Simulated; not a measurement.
# Y2CN2O2: a relaxation, part 3 of 3

The task: find the equilibrium cell of Y2CN2O2.

DFT PBEsol, scalar-relativistic, plane waves, PAW. Earlier steps stand in the parts before.

## Step 4: Relaxing cell and atoms

File input.yaml:

```yaml
crystal:
  lattice:
    - [3.6840381603, 0.0, 0.0]
    - [-1.8420190801, 3.1904706353, 0.0]
    - [0.0, 0.0, 8.1367983728]
  atoms:
    - { symbol: "Y", position: [0.3333333333, 0.6666666667, 0.6768775494] }
    - { symbol: "Y", position: [0.6666666667, 0.3333333333, 0.3231224506] }
    - { symbol: C, position: [0.0, 0.0, 0.0] }
    - { symbol: "N", position: [0.0, 0.0, 0.1514820162] }
    - { symbol: "N", position: [0.0, 0.0, 0.8485179838] }
    - { symbol: O, position: [0.3333333333, 0.6666666667, 0.396981647] }
    - { symbol: O, position: [0.6666666667, 0.3333333333, 0.603018353] }
basis:
  ecutwfc: 420
kpoints:
  mp_grid: { grid: [6, 6, 4] }
hamiltonian:
  xc: pbesol
scf:
  occupations: { method: gaussian, width: 0.02 }
output:
  forces: true
  stress: true
  eigenvalues: true
  write_density: true
  write_potential: true
  elf: true
  volumetric_format: npy
relax:
  adjacent_minimum: "off"
  f_tol: 0.005
  max_steps: 80
  cell: { stress_tol: 0.05 }
```

The run is started by

```console
dft run input.yaml --threads 4 --pin off --max-ram 9216MiB --backend cpu --events-out ev --progress --plain --runs-dir out
```

The program printed:

```text
Warning: RAYON_NUM_THREADS=4 ignored (pool sized by the plan → 4); use --threads N
Engine: dft, x86_64-unknown-linux-gnu
Pseudopotentials: kind: paw
Pseudopotential: Y, paw, valence charge 11, recommended cutoff 420 eV (normal), Y.paw
Pseudopotential: C, paw, valence charge 4, recommended cutoff 420 eV (normal), C.paw
Pseudopotential: N, paw, valence charge 5, recommended cutoff 420 eV (normal), N.paw
Pseudopotential: O, paw, valence charge 6, recommended cutoff 420 eV (normal), O.paw
Functional definition: PBEsol
  exchange = pbesol_x
  correlation = pbesol_c
Crystal: 7 atoms, lattice volume = 95.638 Å³
Basis set: ecut = 420 eV, 1851 PW (Γ), exchange–correlation on 50×50×120 points (8 copies of the dense FFT grid, shifted against one another)
Bands: 31, of which v1, the nominal top of the filled ones, is band 24 counted from 1 (23 counted from 0)
Symmetry: 12 space group operations
Space group: P-3m1 (ITA 164), of the structure as read, at distance tolerance 4.6e-5 Å
k-points: 24 of 144
Non-local potential: Y, projectors of the file, l = 0: 3, l = 1: 2, l = 2: 2, l = 3: 1
Non-local potential: C, projectors of the file, l = 0: 2, l = 1: 2, l = 2: 1
Non-local potential: N, projectors of the file, l = 0: 2, l = 1: 2, l = 2: 1
Non-local potential: O, projectors of the file, l = 0: 2, l = 1: 2, l = 2: 1
PAW form: soft (Blöchl's): semilocal exchange-correlation on the pseudo side does not see the compensation charge
PAW frozen core: Y, regenerated for the run's functional, and the local potential with it (the file was generated under x = pbe(κ = 0.804, μ = 0.2195149727645171), c = pbe(β = 0.06672455060314922))
PAW frozen core: C, regenerated for the run's functional, and the local potential with it (the file was generated under x = pbe(κ = 0.804, μ = 0.2195149727645171), c = pbe(β = 0.06672455060314922))
PAW frozen core: N, regenerated for the run's functional, and the local potential with it (the file was generated under x = pbe(κ = 0.804, μ = 0.2195149727645171), c = pbe(β = 0.06672455060314922))
PAW frozen core: O, regenerated for the run's functional, and the local potential with it (the file was generated under x = pbe(κ = 0.804, μ = 0.2195149727645171), c = pbe(β = 0.06672455060314922))
PAW one-centre angular grid: Y, 590 points (default); XC on 64 Gauss nodes
PAW one-centre angular grid: C, 110 points (default); XC on 64 Gauss nodes
PAW one-centre angular grid: N, 110 points (default); XC on 64 Gauss nodes
PAW one-centre angular grid: O, 110 points (default); XC on 64 Gauss nodes
Initial density: superposition of atomic densities (neutral atoms: chi_scale 0, normalization atom), corrected by the library's trained network
Initial wavefunctions: pseudopotential atomic-orbital guess
Functional: x = pbesol(κ = 0.804, μ = 0.12345679012345678), c = pbesol(β = 0.046)
SCF iter   1: F=—  HF=-9726.109287 eV  |F-HF|=—  |Δ(HF+E_count)|=         —  Δρ=1.20e-2  dr2=1.43e-1  ethr=1.77e-3  ⟨swp⟩=5.4  Hψ=3103  notcnv=0
preconditioner: auto → Resta (q_TF=auto, 2.432 Å⁻¹)  ε∞=3.6  [insulator: Δε(μ)=3.823 eV  Ē_g=15.768 eV  σ=0.020 eV  W_gap=1.00  n_scr=24 (ndim 8)  ℏωp=25.2 eV  f_vac=0.065  D(μ)=0.00/eV (n_scr^D=0)  ε∞_Penn≈3.6]
SCF iter   2: F=—  HF=-9726.073183 eV  |F-HF|=—  |Δ(HF+E_count)|=   3.61e-2  Δρ=3.16e-3  dr2=1.46e-2  ethr=2.98e-4  ⟨swp⟩=2.0  Hψ=1319  notcnv=0  defer=56
SCF iter   3: F=—  HF=-9726.071029 eV  |F-HF|=—  |Δ(HF+E_count)|=   2.15e-3  Δρ=1.36e-3  dr2=2.23e-3  ethr=3.04e-5  ⟨swp⟩=2.0  Hψ=1047  notcnv=0  defer=56
SCF iter   4: F=—  HF=-9726.070817 eV  |F-HF|=—  |Δ(HF+E_count)|=   2.12e-4  Δρ=5.18e-4  dr2=2.76e-4  ethr=4.64e-6  ⟨swp⟩=2.0  Hψ=1052  notcnv=0  defer=56
SCF iter   5: F=—  HF=-9726.070821 eV  |F-HF|=—  |Δ(HF+E_count)|=   3.75e-6  Δρ=1.36e-4  dr2=1.93e-5  ethr=5.74e-7  ⟨swp⟩=2.5  Hψ=1122  notcnv=0  defer=56
SCF iter   6: F=—  HF=-9726.070786 eV  |F-HF|=—  |Δ(HF+E_count)|=   3.49e-5  Δρ=6.08e-5  dr2=3.29e-6  ethr=4.02e-8  ⟨swp⟩=2.0  Hψ=1111  notcnv=0  defer=56
SCF iter   7: F=—  HF=-9726.070788 eV  |F-HF|=—  |Δ(HF+E_count)|=   1.37e-6  Δρ=1.96e-5  dr2=3.62e-7  ethr=6.85e-9  ⟨swp⟩=2.0  Hψ=1075  notcnv=0  defer=56
SCF iter   8: F=-9726.070788 eV  HF=-9726.070788 eV  |F-HF|=1.99e-8  |Δ(HF+E_count)|=   7.03e-8  Δρ=3.44e-6  dr2=1.13e-8  ethr=2.08e-10  ⟨swp⟩=14.5  Hψ=5288  notcnv=0
SCF 1 converged in 8 iterations: F = -9726.070788 eV  dr2 = 1.13e-8
relax step   1: F+E_penalty+E_count = -9726.07078773 eV  Δ(F+E_penalty+E_count) = +0.000e0 eV  max|allowed force component| = 3.063e-2 eV/Å  Δτ_max = 0.0000 Å  P = +0.022 GPa  Ω = 95.638 Å³  (8 SCF iters, dr2 threshold 1.00e-7 eV, accepted)
Crystal: 7 atoms, lattice volume = 95.538 Å³
Initial density: handed on by an earlier stage of this run
Initial wavefunctions: those handed on with the density
iter 1 solved again at ethr=6.93e-7 eV; its pass at ethr=3.10e-3 eV (dr2=3.33e-4 eV) is discarded
SCF iter   1: F=—  HF=-9726.071142 eV  |F-HF|=—  |Δ(HF+E_count)|=         —  Δρ=5.33e-4  dr2=3.29e-4  ethr=6.93e-7  ⟨swp⟩=2.5  Hψ=3780  notcnv=0
preconditioner: auto → Resta (q_TF=auto, 2.433 Å⁻¹)  ε∞=3.5  [insulator: Δε(μ)=3.920 eV  Ē_g=15.817 eV  σ=0.020 eV  W_gap=1.00  n_scr=24 (ndim 8)  ℏωp=25.2 eV  f_vac=0.061  D(μ)=0.00/eV (n_scr^D=0)  ε∞_Penn≈3.5]
SCF iter   2: F=—  HF=-9726.071069 eV  |F-HF|=—  |Δ(HF+E_count)|=   7.37e-5  Δρ=2.39e-4  dr2=5.55e-5  ethr=6.85e-7  ⟨swp⟩=2.6  Hψ=1237  notcnv=0
SCF iter   3: F=—  HF=-9726.071031 eV  |F-HF|=—  |Δ(HF+E_count)|=   3.76e-5  Δρ=1.17e-4  dr2=1.60e-5  ethr=1.16e-7  ⟨swp⟩=2.4  Hψ=1111  notcnv=0
SCF iter   4: F=—  HF=-9726.071030 eV  |F-HF|=—  |Δ(HF+E_count)|=   1.04e-6  Δρ=4.08e-5  dr2=2.68e-6  ethr=3.34e-8  ⟨swp⟩=2.0  Hψ=1054  notcnv=0
SCF iter   5: F=—  HF=-9726.071030 eV  |F-HF|=—  |Δ(HF+E_count)|=   4.17e-7  Δρ=2.23e-5  dr2=4.37e-7  ethr=5.59e-9  ⟨swp⟩=2.0  Hψ=1090  notcnv=0
SCF iter   6: F=-9726.071031 eV  HF=-9726.071031 eV  |F-HF|=5.84e-8  |Δ(HF+E_count)|=   1.56e-7  Δρ=7.56e-6  dr2=4.90e-8  ethr=1.22e-10  ⟨swp⟩=7.3  Hψ=4968  notcnv=0
SCF 2 converged in 6 iterations: F = -9726.071031 eV  dr2 = 4.90e-8
relax step   2: F+E_penalty+E_count = -9726.07103067 eV  Δ(F+E_penalty+E_count) = -2.429e-4 eV  max|allowed force component| = 5.957e-2 eV/Å  Δτ_max = 0.0039 Å  P = +0.078 GPa  Ω = 95.538 Å³  energy of the carried Pulay correction = +3.269e-4 eV  (6 SCF iters, dr2 threshold 5.86e-8 eV, rejected (line search))
Crystal: 7 atoms, lattice volume = 95.619 Å³
iter 1 solved again at ethr=2.44e-7 eV; its pass at ethr=3.10e-3 eV (dr2=1.17e-4 eV) is discarded
SCF iter   1: F=—  HF=-9726.071044 eV  |F-HF|=—  |Δ(HF+E_count)|=         —  Δρ=3.13e-4  dr2=1.16e-4  ethr=2.44e-7  ⟨swp⟩=2.0  Hψ=3712  notcnv=0
preconditioner: auto → Resta (q_TF=auto, 2.432 Å⁻¹)  ε∞=3.5  [insulator: Δε(μ)=3.925 eV  Ē_g=15.820 eV  σ=0.020 eV  W_gap=1.00  n_scr=24 (ndim 8)  ℏωp=25.2 eV  f_vac=0.062  D(μ)=0.00/eV (n_scr^D=0)  ε∞_Penn≈3.5]
SCF iter   2: F=—  HF=-9726.071016 eV  |F-HF|=—  |Δ(HF+E_count)|=   2.82e-5  Δρ=1.42e-4  dr2=2.04e-5  ethr=2.42e-7  ⟨swp⟩=2.7  Hψ=1327  notcnv=0
SCF iter   3: F=—  HF=-9726.070977 eV  |F-HF|=—  |Δ(HF+E_count)|=   3.89e-5  Δρ=6.69e-5  dr2=5.47e-6  ethr=4.26e-8  ⟨swp⟩=2.9  Hψ=1245  notcnv=0
SCF iter   4: F=—  HF=-9726.070981 eV  |F-HF|=—  |Δ(HF+E_count)|=   3.72e-6  Δρ=2.19e-5  dr2=8.46e-7  ethr=1.14e-8  ⟨swp⟩=2.1  Hψ=1033  notcnv=0
SCF iter   5: F=—  HF=-9726.070978 eV  |F-HF|=—  |Δ(HF+E_count)|=   3.35e-6  Δρ=1.43e-5  dr2=1.74e-7  ethr=1.76e-9  ⟨swp⟩=2.0  Hψ=1120  notcnv=0
SCF iter   6: F=—  HF=-9726.070978 eV  |F-HF|=—  |Δ(HF+E_count)|=   4.16e-8  Δρ=4.28e-6  dr2=1.51e-8  ethr=3.63e-10  ⟨swp⟩=2.0  Hψ=1108  notcnv=0
SCF iter   7: F=—  HF=-9726.070978 eV  |F-HF|=—  |Δ(HF+E_count)|=   2.54e-8  Δρ=8.82e-7  dr2=6.51e-10  ethr=3.15e-11  ⟨swp⟩=2.0  Hψ=1128  notcnv=0
SCF iter   8: F=-9726.070978 eV  HF=-9726.070978 eV  |F-HF|=1.46e-10  |Δ(HF+E_count)|=   1.87e-9  Δρ=2.44e-7  dr2=3.89e-11  ethr=1.00e-12  ⟨swp⟩=5.1  Hψ=3866  notcnv=0
SCF 3 converged in 8 iterations: F = -9726.070978 eV  dr2 = 3.89e-11
relax step   3: F+E_penalty+E_count = -9726.07097770 eV  Δ(F+E_penalty+E_count) = -1.900e-4 eV  max|allowed force component| = 8.275e-3 eV/Å  Δτ_max = 0.0014 Å  P = +0.014 GPa  Ω = 95.619 Å³  energy of the carried Pulay correction = +6.333e-5 eV  (8 SCF iters, accepted)
[... 8 lines left out ...]
relax step   4: F+E_penalty+E_count = -9726.07096098 eV  Δ(F+E_penalty+E_count) = +1.671e-5 eV  max|allowed force component| = 5.380e-3 eV/Å  Δτ_max = 0.0004 Å  P = +0.003 GPa  Ω = 95.627 Å³  energy of the carried Pulay correction = +3.834e-5 eV  (4 SCF iters, dr2 threshold 4.28e-9 eV, accepted)
[... 8 lines left out ...]
relax step   5: F+E_penalty+E_count = -9726.07094022 eV  Δ(F+E_penalty+E_count) = +2.076e-5 eV  max|allowed force component| = 7.659e-4 eV/Å  Δτ_max = 0.0003 Å  P = -0.000 GPa  Ω = 95.634 Å³  energy of the carried Pulay correction = +1.311e-5 eV  (5 SCF iters, dr2 threshold 1.81e-9 eV, accepted)
[... 8 lines left out ...]
relax step   6: F+E_penalty+E_count = -9726.07084114 eV  Δ(F+E_penalty+E_count) = +9.908e-5 eV  max|allowed force component| = 6.814e-4 eV/Å  Δτ_max = 0.0000 Å  P = +0.000 GPa  Ω = 95.634 Å³  stress off target by 5.40e-2 GPa  SCF on the basis re-selected at this cell (its energy is not comparable with the rows above)  (4 SCF iters)
[... 10 lines left out ...]
relax step   7: F+E_penalty+E_count = -9726.07081495 eV  Δ(F+E_penalty+E_count) = +2.618e-5 eV  max|allowed force component| = 1.136e-3 eV/Å  Δτ_max = 0.0004 Å  P = -0.000 GPa  Ω = 95.640 Å³  energy of the carried Pulay correction = -3.467e-5 eV  (5 SCF iters, dr2 threshold 7.28e-9 eV, accepted)
iter 1 solved again at ethr=6.69e-8 eV; its pass at ethr=3.10e-3 eV (dr2=3.21e-5 eV) is discarded
SCF iter   1: F=—  HF=-9726.070747 eV  |F-HF|=—  |Δ(HF+E_count)|=         —  Δρ=5.29e-6  dr2=6.82e-9  ethr=6.69e-8  ⟨swp⟩=3.9  Hψ=5426  notcnv=0
eigensolver tolerance schedule: the retry pair's looser diagonalisation over-reported the residual by 4707.74 of it (diagonalisation noise at 0.11 of the residual, at the tolerance the schedule requests for it); recorded, not acted on — ethr = c·dr2/N_el stays at c = 1.0e-1
SCF iter   2: F=—  HF=-9726.070714 eV  |F-HF|=—  |Δ(HF+E_count)|=   3.32e-5  Δρ=2.99e-6  dr2=2.29e-9  ethr=1.42e-11  ⟨swp⟩=3.5  Hψ=1756  notcnv=0
SCF iter   3: F=—  HF=-9726.070714 eV  |F-HF|=—  |Δ(HF+E_count)|=   2.04e-9  Δρ=1.48e-6  dr2=6.45e-10  ethr=4.77e-12  ⟨swp⟩=2.0  Hψ=1087  notcnv=0
SCF iter   4: F=—  HF=-9726.070714 eV  |F-HF|=—  |Δ(HF+E_count)|=  9.88e-10  Δρ=5.18e-7  dr2=1.15e-10  ethr=1.34e-12  ⟨swp⟩=2.1  Hψ=991  notcnv=0
SCF iter   5: F=-9726.070714 eV  HF=-9726.070714 eV  |F-HF|=1.64e-11  |Δ(HF+E_count)|=  1.62e-10  Δρ=1.77e-7  dr2=2.45e-11  ethr=1.00e-12  ⟨swp⟩=6.3  Hψ=3384  notcnv=0
SCF 8 converged in 5 iterations: F = -9726.070714 eV  dr2 = 2.45e-11
relax step   8: F+E_penalty+E_count = -9726.07071412 eV  Δ(F+E_penalty+E_count) = +1.008e-4 eV  max|allowed force component| = 1.118e-3 eV/Å  Δτ_max = 0.0000 Å  P = +0.000 GPa  Ω = 95.640 Å³  stress off target by 3.09e-4 GPa  SCF on the basis re-selected at this cell (its energy is not comparable with the rows above)  (5 SCF iters)
basis re-selected at this cell: Δ(F+E_penalty+E_count) = +1.008e-4 eV, ΔP = +0.001 GPa vs the last step (what re-selecting the basis moved, of the pressure what is left beyond the Pulay correction that the steps carried, after the strain that the cell walked since its last selection, with what the two solves' SCF thresholds leave and, on support functions, any second-order correction that the steps lacked; it is no measure of the basis error at this ecutwfc). This SCF's stress stands 3.09e-4 GPa from its target on what of the cell is left free (relax.cell.stress_tol is 5.00e-2 GPa) and its largest allowed force component is 1.12e-3 eV/Å (relax.f_tol is 5.00e-3 eV/Å): within both
SCF converged after 5 iterations
Free energy (F): -9726.070714 eV
Harris-Foulkes:  -9726.070714 eV  (|F-HF|=1.64e-11)
Internal energy: -9726.070714 eV  (E = F + TS)
E sigma→0 (E₀):  -9726.070714 eV
Fermi energy:    9.328933 eV
--- Per-component energies (eV) ---
  E_band       = -240.676443
  E_kinetic    = 1314.940318
  E_local      = -2861.779308  (includes V_loc(G=0)·N_el)
  E_nonlocal   = 319.697774
  E_hartree    = 1005.290624
  E_xc         = -658.152568
  E_vxc        = -797.491005  (∫ρ·V_xc dr)
  E_paw        = -6192.643139  (= ΣΔE_a)
  E_vpaw       = -226.630405  (= ΣTr[D̂ρ^β])
  E_aug_tail   = 0.005073  (compensation charges beyond the density's cutoff)
  E_ewald      = -2653.874908
  E_core_change = 0.445420  (= ΣΔE_core)
  E_smearing   = -0.000000  (= −TS)
  E_closure    = 0.000000  (closes the sum)
  Σ components = -9726.070714   (vs F -9726.070714, Δ=0.00e0)
--- Forces (eV/Å), atoms counted from 1 ---
  atom   1  Y     -0.00000000    -0.00000000     0.00045732
  atom   2  Y      0.00000000     0.00000000    -0.00045732
  atom   3  C     -0.00000000    -0.00000000     0.00000000
  atom   4  N     -0.00000000    -0.00000000     0.00004220
  atom   5  N      0.00000000     0.00000000    -0.00004220
  atom   6  O     -0.00000000     0.00000000     0.00111764
  atom   7  O      0.00000000     0.00000000    -0.00111764
  max |Σ_I F_I| component: 1.39e-17 eV/Å
--- Stress (GPa, compression-positive) ---
        0.000309       0.000000      -0.000000
        0.000000       0.000309      -0.000000
       -0.000000      -0.000000       0.000307
  P = ⅓ Tr σ = 0.0003 GPa (0.003 kbar)
--- Band table (eV; the first three rows and the last of 24) ---
  k-point 0: bands = ["-32.5760", "-32.5218", "-13.4449", "-12.5915", "-12.5241", "-12.5241", "-12.4488", "-12.4488", "-10.0481", "-8.6827", "-8.3559", "-7.9055", "1.7915", "2.7718", "3.4188", "3.4188", "4.2069", "4.2069", "4.5515", "5.1760", "5.1760", "6.6823", "7.3675", "7.3675", "11.2903", "12.6230", "12.9391", "12.9391", "13.3302", "13.3302", "13.4029"]
  k-point 1: bands = ["-32.5760", "-32.5219", "-13.4363", "-12.6110", "-12.5242", "-12.5242", "-12.4488", "-12.4488", "-9.9872", "-8.6893", "-8.5239", "-7.7770", "1.7643", "2.7730", "3.3558", "3.3558", "4.3853", "4.3853", "4.6110", "5.0548", "5.0548", "6.6152", "7.3551", "7.3551", "11.3872", "12.6788", "12.9238", "12.9238", "13.4927", "13.4927", "13.5505"]
  k-point 2: bands = ["-32.5760", "-32.5219", "-13.4274", "-12.6305", "-12.5243", "-12.5243", "-12.4487", "-12.4487", "-9.9191", "-8.7229", "-8.6318", "-7.6891", "1.7379", "2.7743", "3.3051", "3.3051", "4.6725", "4.7094", "4.7094", "4.7754", "4.7754", "6.5467", "7.3428", "7.3428", "11.4838", "12.7144", "12.9347", "12.9347", "13.6304", "13.6304", "13.7416"]
  k-point 23: bands = ["-32.4948", "-32.4948", "-13.5762", "-13.5762", "-12.9377", "-12.8180", "-12.6133", "-12.6133", "-9.7741", "-7.8796", "-7.6771", "-7.6771", "1.9949", "2.6204", "2.6204", "3.0710", "4.4542", "4.9467", "4.9467", "5.5581", "5.5581", "6.5901", "6.6306", "6.6306", "11.5990", "13.0068", "13.0565", "13.0565", "14.6368", "14.6368", "14.7845"]
--- Relaxed structure (6 steps of the walk, 5 accepted, 2 SCFs on fresh bases) ---
  F+E_penalty+E_count = -9726.07071412 eV   max|allowed force component| = 1.118e-3 eV/Å   (the final SCF, on the basis selected at the relaxed cell)
  cell:  # Å, volume = 95.6399 Å³
    - [3.6869048935655537, -2.8889988956275485e-11, -8.119172951330087e-31]
    - [-1.8434524467577575, 3.1929532991793765, 8.981401180248187e-20]
    - [9.537805285899354e-33, 2.290566466892141e-19, 8.12427724880693]
  atoms:
    - { symbol: Y, position: [0.33333333333333337, 0.6666666666666664, 0.6769850334622874] }
    - { symbol: Y, position: [0.6666666666666667, 0.3333333333333333, 0.32301496653771283] }
    - { symbol: C, position: [-1.0682547426849887e-34, 7.41875075682351e-35, 9.517627053322674e-22] }
    - { symbol: N, position: [-1.1513120761092576e-20, -2.3026241522497992e-20, 0.15172598555494052] }
    - { symbol: N, position: [1.151312076109277e-20, 2.3026241522497986e-20, 0.8482740144450596] }
    - { symbol: O, position: [0.33333333333333337, 0.6666666666666664, 0.3970198922170682] }
    - { symbol: O, position: [0.6666666666666667, 0.3333333333333333, 0.6029801077829318] }
```

Wall time 9 s (4 threads of Intel Xeon 6975P-C (Granite Rapids), shared host); peak memory 0.54 GiB.

The steps of the relaxation:

| step | energy from step 1 (eV/cell) | largest force component (eV/Å) | pressure (GPa) | volume (Å³) |
| --- | --- | --- | --- | --- |
| 1 | 0.0000 | 0.0306 | 0.02 | 95.64 |
| 2 | -0.0002 | 0.0596 | 0.08 | 95.54 |
| 3 | -0.0002 | 0.0083 | 0.01 | 95.62 |
| 4 | -0.0002 | 0.0054 | 0.00 | 95.63 |
| 5 | -0.0002 | 0.0008 | 0.00 | 95.63 |
| 6 | -0.0001 | 0.0007 | 0.00 | 95.63 |
| 7 | 0.0000 | 0.0011 | 0.00 | 95.64 |
| 8 | 0.0001 | 0.0011 | 0.00 | 95.64 |

Step 1 is the start. Steps 6, 8 each repeat the geometry before them on a plane-wave basis chosen anew, so the energy can jump there without any move. Step 2 was tried and not accepted.

|  | before | after | change |
| --- | --- | --- | --- |
| a (Å) | 3.684 | 3.687 | +0.1 % |
| b (Å) | 3.684 | 3.687 | +0.1 % |
| c (Å) | 8.137 | 8.124 | -0.2 % |
| volume (Å³/atom) | 13.66 | 13.66 | 0.0 % |
| shortest distance (Å) | 1.233 | 1.233 | 0.0 % |
| space group (0.01 Å) | P-3m1 | P-3m1 | same |

The run keeps the 12 symmetry operations of the start, so it could not have lowered the symmetry.

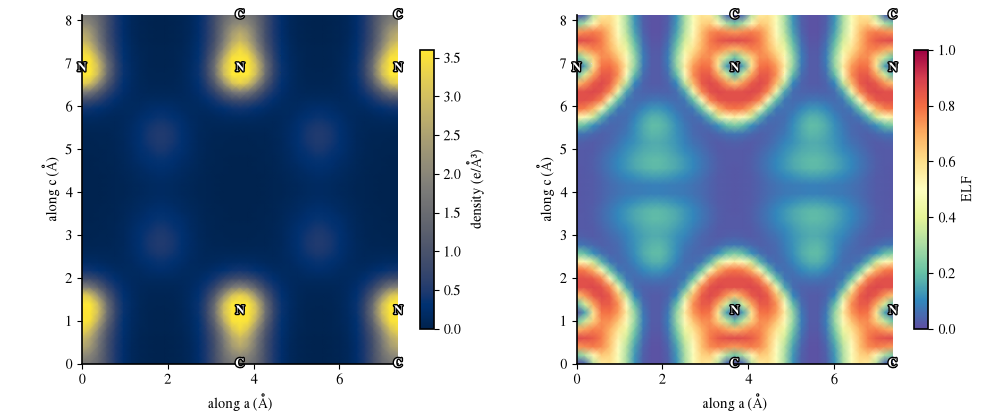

Density (left) and ELF (right) in a lattice plane of the grid's cell (edges 3.69 and 8.12 Å, at 0.000 of the third edge), which holds C and N. Only atoms in the plane are labelled. Both are smooth fields of the valence electrons: close to the nuclei they are not physical.

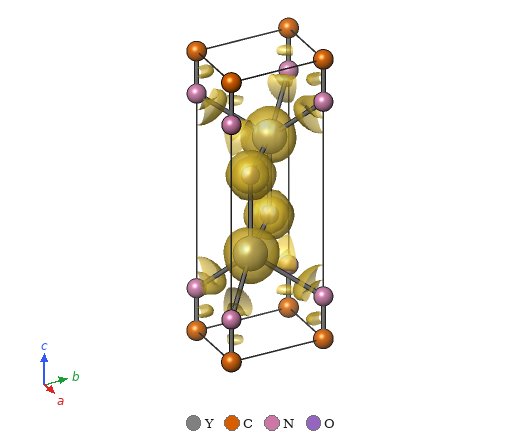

Surface of ELF = 0.81, drawn in one cell.

Outside the cores ELF peaks at 0.88 beside N, off the lines to its neighbours, 0.7 Å from N; 0.87 on the C–N line, 0.6 Å from C; 0.83 in the shell around O, 0.6 Å from O.

## Step 5: The same system, input altered

File input.yaml:

```yaml
crystal:
  lattice:
    - [3.6869048936, 0.0, 0.0]
    - [-1.8434524468, 3.1929532992, 0.0]
    - [0.0, 0.0, 8.1242772488]
  atoms:
    - { symbol: "Y", position: [0.3333333333, 0.6666666667, 0.6769850335] }
    - { symbol: "Y", position: [0.6666666667, 0.3333333333, 0.3230149665] }
    - { symbol: C, position: [0.0, 0.0, 0.0] }
    - { symbol: "N", position: [0.0, 0.0, 0.1517259856] }
    - { symbol: "N", position: [0.0, 0.0, 0.8482740144] }
    - { symbol: O, position: [0.3333333333, 0.6666666667, 0.3970198922] }
    - { symbol: O, position: [0.6666666667, 0.3333333333, 0.6029801078] }
basis:
  ecutwfc: 420
kpoints:
  mp_grid: { grid: [6, 6, 4] }
hamiltonian:
  xc: pbesol
scf:
  occupations: { method: gaussian, width: 0.02 }
  max_iter: [1, 2]
output:
  forces: true
  eigenvalues: true
  stress: true
```

The run is started by

```console
dft run input.yaml --threads 4 --pin off --max-ram 9216MiB --backend cpu --events-out ev --progress --plain --runs-dir out
```

The program printed:

```text
Error: YAML parse error: error: line 22 column 13: expected string scalar
  --> <input>:22:13
   |
20 | scf:
21 |   occupations: { method: gaussian, width: 0.02 }
22 |   max_iter: [1, 2]
   |             ^ expected string scalar
23 | output:
24 |   forces: true
   |
```

Wall time 0.02 s (4 threads of Intel Xeon 6975P-C (Granite Rapids), shared host); peak memory 0.028 GiB.

## Step 6: What went wrong

The program refused the input before any cycle. It says: «line 22 column 13: expected string scalar»

Look at the input: scf.max_iter is [1, 2]. A value is not one that its key takes.

What to do: delete scf.max_iter (the default then holds).

## Step 7: Summary of results

This closing draws on all 3 parts. Changes of volume or cell count from the first structure of part 1.

| quantity | value |
| --- | --- |
| relaxed cell | a = 3.687 Å, b = 3.687 Å, c = 8.124 Å, α = 90.00°, β = 90.00°, γ = 120.00° |
| space group (0.01 Å) | P-3m1 (No. 164) |
| volume | 13.66 Å³/atom |
| formation energy (elements from runs with the same settings, not shown) | -2.25 eV/atom |
| gap on the mesh | 3.92 eV |
| step 5, run with max_iter [1, 2], no relaxation (against step 4) | refused |

**Reading.** The relaxed volume is 1.2 % smaller than at the start.

The gaps are Kohn-Sham values of a semilocal functional, not quasiparticle or optical gaps. Such gaps usually fall short of the measured ones.
